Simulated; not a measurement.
## C$_{2}$CuN$_{2}$ (charge −1): molecular dynamics

- system: C$_{2}$CuN$_{2}$, charge −1
- method: UKS PBE/6-31G*

The geometry comes from this level: r2SCAN-D4/def2-SVPD. Figures and captions count atoms from 1; the log counts them from 0 in places.

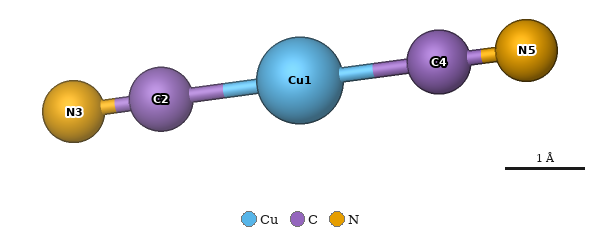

**Figure 1.** The starting structure (ball-and-stick view, seen at a tilt; atoms are numbered from 1 in the order of the input). Sticks mark near contacts.

Input:
```yaml
crystal:
  periodic: [false, false, false]
  atoms:
    - {symbol: Cu, position_ang: [0.002971, 0.002515, -0.000020]}
    - {symbol: C, position_ang: [0.003278, 0.010632, 1.861844]}
    - {symbol: N, position_ang: [-0.002990, 0.013899, 3.034711]}
    - {symbol: C, position_ang: [-0.000211, -0.008547, -1.861846]}
    - {symbol: N, position_ang: [-0.003038, -0.018519, -3.034688]}
basis:
  gaussian: {orbitals: "6-31G*"}
total_charge: -1
magnetization: {spin_polarized: true, initial_magnetization: 0}
hamiltonian: {xc: {name: PBE}}
md: {timestep: 0.5 fs, n_steps: 15, ensemble: nvt_langevin, temperature: 500, initial_velocities: maxwell_boltzmann, friction: 0.01, seed: 359}
scf: {omitted_lower_state_checks: [starts]}
```

Launched with:
```bash
dft run in.yaml --threads 4 --pin off --events-out ev --progress --plain --max-ram 3916MiB
```

Log:
```
Functional definition: PBE
  name "PBE"
  cite "Perdew, Burke & Ernzerhof, Phys. Rev. Lett. 77, 3865 (1996) doi:10.1103/PhysRevLett.77.3865"
  parent pbe
  parameter kappa = 0.804
  parameter beta = 0.06672455060314922
  exchange = pbe_x(kappa = kappa, mu = beta*pi^2/3)
  correlation = pbe_c(beta = beta)
these checks for a lower state are left out or cut short: starts
1032 factors; their error is unknown
mean field evaluation 1: about -49060.0886 eV, gradient 4.2e2 eV
mean field evaluation 2: about -47035.0440 eV, gradient 3.8e2 eV
mean field evaluation 4: about -48565.8189 eV, gradient 3.1e2 eV
mean field evaluation 8: about -49658.3618 eV, gradient 3.7e1 eV
mean field evaluation 16: about -49676.3508 eV, gradient 1.2e-3 eV
mean field -49676.35077546 eV, -1825.5722191582 hartree, gradient 2.7e-5 eV, S^2 0.000000; 0 other end points of the search recorded, 0 dependent functions left out
the calculation of the forces begins
reference -49676.35081409 eV, -1825.5722205780 hartree; 28, 28 occupied and 68, 68 virtual orbitals, 1032 factors
md step     0: t =     0.00 fs  T =   400.0 K  F+E_penalty+E_count = -49676.35077546 eV  E_kin = 0.258520 eV  (71 SCF iters)
these checks for a lower state are left out or cut short: starts, cluster_reference, orbital_swaps, neighbouring_geometries, increment
1032 factors; their error is unknown
mean field -49676.35025363 eV, -1825.5721999813 hartree, gradient 2.1e-5 eV, S^2 0.000000; 0 other end points of the search recorded, 0 dependent functions left out
[... from here on the field's lines of each further geometry are left out, up to the last ...]
md step     1: t =     0.50 fs  T =   415.5 K  F+E_penalty+E_count = -49676.35025363 eV  E_kin = 0.268530 eV  (35 SCF iters)
md step     2: t =     1.00 fs  T =   406.6 K  F+E_penalty+E_count = -49676.34432985 eV  E_kin = 0.262804 eV  (36 SCF iters)
md step     3: t =     1.50 fs  T =   341.8 K  F+E_penalty+E_count = -49676.33550778 eV  E_kin = 0.220906 eV  (36 SCF iters)
md step     4: t =     2.00 fs  T =   312.9 K  F+E_penalty+E_count = -49676.32884254 eV  E_kin = 0.202252 eV  (37 SCF iters)
md step     5: t =     2.50 fs  T =   341.0 K  F+E_penalty+E_count = -49676.32494476 eV  E_kin = 0.220364 eV  (36 SCF iters)
md step     6: t =     3.00 fs  T =   328.1 K  F+E_penalty+E_count = -49676.32251739 eV  E_kin = 0.212047 eV  (36 SCF iters)
md step     7: t =     3.50 fs  T =   305.8 K  F+E_penalty+E_count = -49676.32183396 eV  E_kin = 0.197642 eV  (37 SCF iters)
md step     8: t =     4.00 fs  T =   329.9 K  F+E_penalty+E_count = -49676.32441171 eV  E_kin = 0.213212 eV  (35 SCF iters)
md step     9: t =     4.50 fs  T =   370.4 K  F+E_penalty+E_count = -49676.32884768 eV  E_kin = 0.239385 eV  (37 SCF iters)
md step    10: t =     5.00 fs  T =   327.5 K  F+E_penalty+E_count = -49676.33336857 eV  E_kin = 0.211672 eV  (36 SCF iters)
md step    11: t =     5.50 fs  T =   342.0 K  F+E_penalty+E_count = -49676.33766550 eV  E_kin = 0.221047 eV  (37 SCF iters)
md step    12: t =     6.00 fs  T =   382.0 K  F+E_penalty+E_count = -49676.33988109 eV  E_kin = 0.246879 eV  (38 SCF iters)
md step    13: t =     6.50 fs  T =   357.0 K  F+E_penalty+E_count = -49676.34006319 eV  E_kin = 0.230723 eV  (37 SCF iters)
md step    14: t =     7.00 fs  T =   397.8 K  F+E_penalty+E_count = -49676.33972003 eV  E_kin = 0.257108 eV  (38 SCF iters)
the calculation of the forces begins
reference -49676.33933761 eV, -1825.5717988250 hartree; 28, 28 occupied and 68, 68 virtual orbitals, 1032 factors
these checks for a lower state are left out or cut short: starts
1032 factors; their error is unknown
mean field -49676.33929905 eV, -1825.5717974081 hartree, gradient 1.1e-5 eV, S^2 0.000000; 0 other end points of the search recorded, 0 dependent functions left out
the calculation of the forces begins
reference -49676.33933761 eV, -1825.5717988250 hartree; 28, 28 occupied and 68, 68 virtual orbitals, 1032 factors
md step    15: t =     7.50 fs  T =   410.2 K  F+E_penalty+E_count = -49676.33929905 eV  E_kin = 0.265113 eV  (16 SCF iters)
```

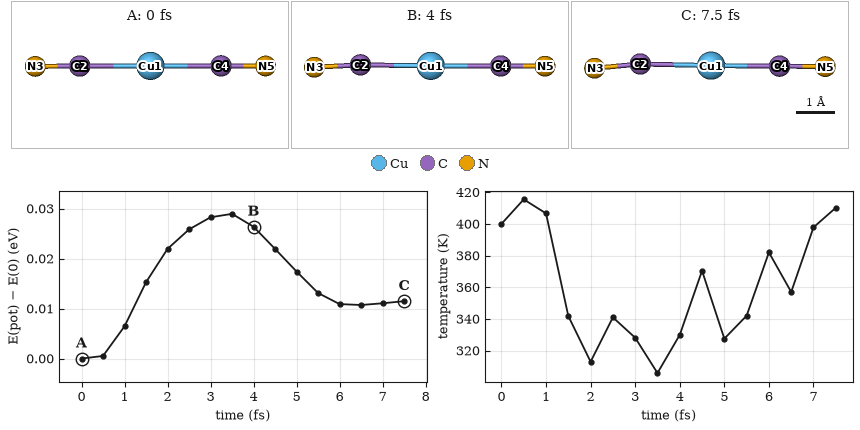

**Figure 2.** Frames of the molecular dynamics (ball-and-stick, seen on its broad side) above the curves, on which the letters mark them. The trajectory kept here has 16 frames over 7.5 fs. The temperature starts at 400 K, ranges from 306 to 415 K and averages 365 K over the second half. The potential energy ends 0.011 eV above its first value. After an unweighted best fit of the last frame on the first, the root-mean-square displacement is 0.04 Å.

```
Total energy: -49676.33933761 eV, -1825.5717988250 hartree
Atom 0 at    -0.014224     0.003210    -0.020624 Å, force     0.076667     0.111814     0.731259 eV/Å
Atom 1 at     0.000518     0.067846     1.844521 Å, force    -0.055730    -0.327444     1.625369 eV/Å
Atom 2 at    -0.002125    -0.036255     3.050999 Å, force     0.017382     0.250202    -2.576348 eV/Å
Atom 3 at     0.044438    -0.013932    -1.823715 Å, force    -0.058942    -0.092426    -1.763057 eV/Å
Atom 4 at     0.038386    -0.040449    -3.029126 Å, force     0.020623     0.057855     1.982777 eV/Å
Dipole moment:    -0.023515     0.012108     0.001067 e Å
Checks for a lower state left out: starts
```

Trajectory as extended XYZ (Å, eV, eV/Å), 16 frames, from step=0 to step=15:
```
5
Properties=species:S:1:pos:R:3:forces:R:3 step=0 time_fs=0.0 energy=-49676.35077 temperature=400.0
Cu    0.0030    0.0025    0.0000   -0.0014  -0.0020   0.0002
C     0.0033    0.0106    1.8618    0.0063  -0.0079  -2.3270
N    -0.0030    0.0139    3.0347   -0.0067   0.0037   1.3106
C    -0.0002   -0.0085   -1.8618    0.0047   0.0173   2.3268
N    -0.0030   -0.0185   -3.0347   -0.0030  -0.0110  -1.3106
5
Properties=species:S:1:pos:R:3:forces:R:3 step=1 time_fs=0.5 energy=-49676.35025 temperature=415.5
Cu    0.0020    0.0025   -0.0012    0.0039   0.0040   0.0108
C     0.0026    0.0149    1.8593    0.0007  -0.0076  -1.6375
N    -0.0039    0.0109    3.0382   -0.0026  -0.0010   0.6283
C     0.0028   -0.0094   -1.8627    0.0016   0.0190   2.9005
N     0.0002   -0.0187   -3.0305   -0.0036  -0.0143  -1.9022
5
Properties=species:S:1:pos:R:3:forces:R:3 step=2 time_fs=1.0 energy=-49676.34433 temperature=406.6
Cu    0.0010    0.0023   -0.0024    0.0095   0.0108   0.0229
C     0.0021    0.0195    1.8565   -0.0055  -0.0164  -0.9313
N    -0.0048    0.0081    3.0419    0.0017   0.0028  -0.0698
C     0.0058   -0.0104   -1.8634   -0.0017   0.0201   3.4174
N     0.0033   -0.0194   -3.0267   -0.0040  -0.0174  -2.4392
5
Properties=species:S:1:pos:R:3:forces:R:3 step=3 time_fs=1.5 energy=-49676.33551 temperature=341.8
Cu    0.0000    0.0020   -0.0036    0.0157   0.0181   0.0381
C     0.0019    0.0241    1.8539   -0.0127  -0.0331  -0.2722
N    -0.0057    0.0055    3.0455    0.0066   0.0145  -0.7194
C     0.0088   -0.0111   -1.8634   -0.0052   0.0206   3.7980
N     0.0062   -0.0204   -3.0235   -0.0044  -0.0201  -2.8446
5
Properties=species:S:1:pos:R:3:forces:R:3 step=4 time_fs=2.0 energy=-49676.32884 temperature=312.9
Cu   -0.0011    0.0018   -0.0047    0.0220   0.0251   0.0608
C     0.0018    0.0282    1.8514   -0.0201  -0.0551   0.3127
N    -0.0065    0.0028    3.0486    0.0116   0.0319  -1.2917
C     0.0117   -0.0117   -1.8625   -0.0090   0.0197   3.9366
N     0.0089   -0.0213   -3.0211   -0.0045  -0.0216  -3.0185
5
Properties=species:S:1:pos:R:3:forces:R:3 step=5 time_fs=2.5 energy=-49676.32495 temperature=341.0
Cu   -0.0022    0.0018   -0.0060    0.0279   0.0316   0.0902
C     0.0017    0.0322    1.8489   -0.0277  -0.0825   0.8698
N    -0.0071   -0.0002    3.0516    0.0167   0.0550  -1.8337
C     0.0148   -0.0122   -1.8606   -0.0135   0.0177   3.8457
N     0.0120   -0.0224   -3.0197   -0.0035  -0.0218  -2.9721
5
Properties=species:S:1:pos:R:3:forces:R:3 step=6 time_fs=3.0 energy=-49676.32252 temperature=328.1
Cu   -0.0033    0.0019   -0.0073    0.0340   0.0384   0.1257
C     0.0015    0.0359    1.8466   -0.0350  -0.1145   1.3743
N    -0.0076   -0.0035    3.0545    0.0215   0.0828  -2.3249
C     0.0179   -0.0124   -1.8583   -0.0183   0.0148   3.5849
N     0.0151   -0.0237   -3.0191   -0.0023  -0.0215  -2.7601
5
Properties=species:S:1:pos:R:3:forces:R:3 step=7 time_fs=3.5 energy=-49676.32183 temperature=305.8
Cu   -0.0045    0.0019   -0.0086    0.0394   0.0459   0.1668
C     0.0012    0.0398    1.8448   -0.0407  -0.1487   1.7752
N    -0.0078   -0.0067    3.0568    0.0250   0.1124  -2.7157
C     0.0209   -0.0124   -1.8558   -0.0232   0.0104   3.2046
N     0.0183   -0.0250   -3.0192   -0.0004  -0.0200  -2.4309
5
Properties=species:S:1:pos:R:3:forces:R:3 step=8 time_fs=4.0 energy=-49676.32441 temperature=329.9
Cu   -0.0056    0.0019   -0.0099    0.0443   0.0540   0.2156
C     0.0010    0.0437    1.8435   -0.0458  -0.1835   2.0632
N    -0.0080   -0.0099    3.0583    0.0277   0.1422  -2.9955
C     0.0237   -0.0122   -1.8525   -0.0284   0.0037   2.6798
N     0.0217   -0.0264   -3.0199    0.0022  -0.0165  -1.9632
5
Properties=species:S:1:pos:R:3:forces:R:3 step=9 time_fs=4.5 energy=-49676.32885 temperature=370.4
Cu   -0.0068    0.0019   -0.0112    0.0497   0.0631   0.2730
C     0.0009    0.0476    1.8425   -0.0510  -0.2185   2.2545
N    -0.0082   -0.0134    3.0592    0.0302   0.1719  -3.1797
C     0.0267   -0.0119   -1.8486   -0.0332  -0.0057   2.0496
N     0.0250   -0.0281   -3.0209    0.0043  -0.0108  -1.3974
5
Properties=species:S:1:pos:R:3:forces:R:3 step=10 time_fs=5.0 energy=-49676.33337 temperature=327.5
Cu   -0.0081    0.0020   -0.0126    0.0553   0.0719   0.3352
C     0.0010    0.0515    1.8419   -0.0557  -0.2503   2.3511
N    -0.0082   -0.0169    3.0592    0.0318   0.1983  -3.2715
C     0.0296   -0.0117   -1.8446   -0.0374  -0.0169   1.4038
N     0.0280   -0.0301   -3.0220    0.0060  -0.0031  -0.8187
5
Properties=species:S:1:pos:R:3:forces:R:3 step=11 time_fs=5.5 energy=-49676.33766 temperature=342.0
Cu   -0.0093    0.0022   -0.0142    0.0601   0.0797   0.4045
C     0.0011    0.0550    1.8414   -0.0586  -0.2762   2.3641
N    -0.0077   -0.0202    3.0584    0.0318   0.2195  -3.2817
C     0.0323   -0.0118   -1.8405   -0.0408  -0.0300   0.7241
N     0.0305   -0.0321   -3.0235    0.0075   0.0070  -0.2110
5
Properties=species:S:1:pos:R:3:forces:R:3 step=12 time_fs=6.0 energy=-49676.33988 temperature=382.0
Cu   -0.0105    0.0025   -0.0159    0.0645   0.0874   0.4822
C     0.0011    0.0583    1.8413   -0.0592  -0.2993   2.3230
N    -0.0066   -0.0239    3.0573    0.0296   0.2379  -3.2402
C     0.0352   -0.0119   -1.8360   -0.0442  -0.0452   0.0288
N     0.0328   -0.0341   -3.0250    0.0093   0.0192   0.4062
5
Properties=species:S:1:pos:R:3:forces:R:3 step=13 time_fs=6.5 energy=-49676.34006 temperature=357.0
Cu   -0.0118    0.0027   -0.0176    0.0686   0.0952   0.5634
C     0.0010    0.0615    1.8416   -0.0584  -0.3181   2.2077
N    -0.0053   -0.0278    3.0558    0.0259   0.2518  -3.1295
C     0.0382   -0.0124   -1.8317   -0.0482  -0.0611  -0.6371
N     0.0348   -0.0360   -3.0266    0.0120   0.0322   0.9955
5
Properties=species:S:1:pos:R:3:forces:R:3 step=14 time_fs=7.0 energy=-49676.33972 temperature=397.8
Cu   -0.0130    0.0030   -0.0191    0.0727   0.1032   0.6456
C     0.0008    0.0647    1.8427   -0.0571  -0.3285   1.9808
N    -0.0038   -0.0319    3.0537    0.0218   0.2569  -2.9135
C     0.0412   -0.0131   -1.8276   -0.0531  -0.0768  -1.2369
N     0.0365   -0.0382   -3.0280    0.0158   0.0451   1.5239
5
Properties=species:S:1:pos:R:3:forces:R:3 step=15 time_fs=7.5 energy=-49676.33930 temperature=410.2
Cu   -0.0142    0.0032   -0.0206    0.0767   0.1118   0.7313
C     0.0005    0.0678    1.8445   -0.0557  -0.3274   1.6254
N    -0.0021   -0.0363    3.0510    0.0174   0.2502  -2.5763
C     0.0444   -0.0139   -1.8237   -0.0589  -0.0924  -1.7631
N     0.0384   -0.0404   -3.0291    0.0206   0.0579   1.9828
```

Summary:

- outcome: finished
- mean temperature over the second half: 365 K
- trajectory: 15 steps, 7.5 fs
- ensemble: nvt_langevin
- temperature in the input: 500 K
- time step: 0.5 fs
- potential energy (last step): −49676.3393 eV
- SCF solution under orbital rotations (last step): stable
- largest force (length of the vector) (last step): 2.589 eV/Å
- hardware: 4 threads of Arm Neoverse V2, 23 GiB of memory available, shared host
- wall time: 21 s (CPU time 77 s)
- peak memory: 0.17 GiB

Notes:

So short a trajectory is not equilibrated. The logged temperature at the start can lie below the typed one, since it is counted over all degrees of freedom.
